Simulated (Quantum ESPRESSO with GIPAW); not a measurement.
# Rb₂MgF₄: what parts the ¹⁹F shieldings of F(2) and F(1)

Rb₂MgF₄ in the tetragonal space group I4/mmm. Shieldings were computed by the GIPAW method with PBEsol in Quantum ESPRESSO, after the atoms had been relaxed in the given cell. The method adds up four parts: the currents of the core electrons, of the valence electrons as smooth waves, and two corrections for what these waves miss close to the nucleus, one diamagnetic and one paramagnetic.

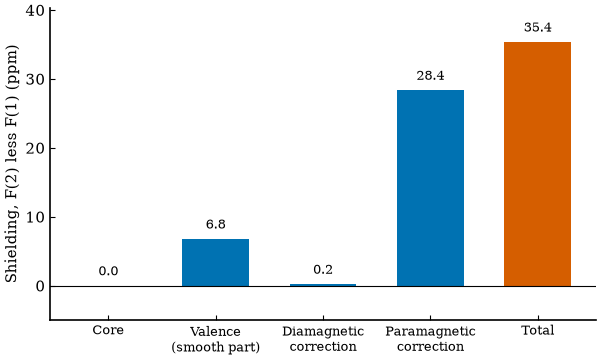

```
site                            neighbours   core  valence  diamagnetic corr. paramagnetic corr. shielding (ppm)
F(1)  one Mg and five Rb at 2.01 to 2.86 Å  305.8     84.6               43.1              −164.3            269.2
F(2)  two Mg and four Rb at 2.02 to 2.88 Å  305.8     91.4               43.3              −135.9            304.6
```

F(2) is shielded by 35.4 ppm more than F(1). Most of this, 28.4 ppm, comes from the paramagnetic correction. The core, though it shields strongly, is taken from the free atom and drops out of the difference. The paramagnetic part depends on how easily the field mixes filled with empty states around the atom, which is where neighbours and bonds tell. The run says nothing on whether this crystal structure is the stable one.

Wall times in the study that this comes from, which may hold more runs than are used here (PBEsol, Rb2MgF4, 7 atoms, k-mesh 5×5×5, cutoff 65 Ry), all on 4 MPI ranks of Arm Neoverse V1, shared host:

| program | run | wall time |
| --- | --- | --- |
| Quantum ESPRESSO's pw.x | SCF | 92 s |
| Quantum ESPRESSO's gipaw.x | NMR shieldings | 24 min |

Each time is that of one step. Some steps read the files of earlier runs, which need not all be listed here.

[This study's Quantum ESPRESSO runs used a patched development version (8.0dev).]
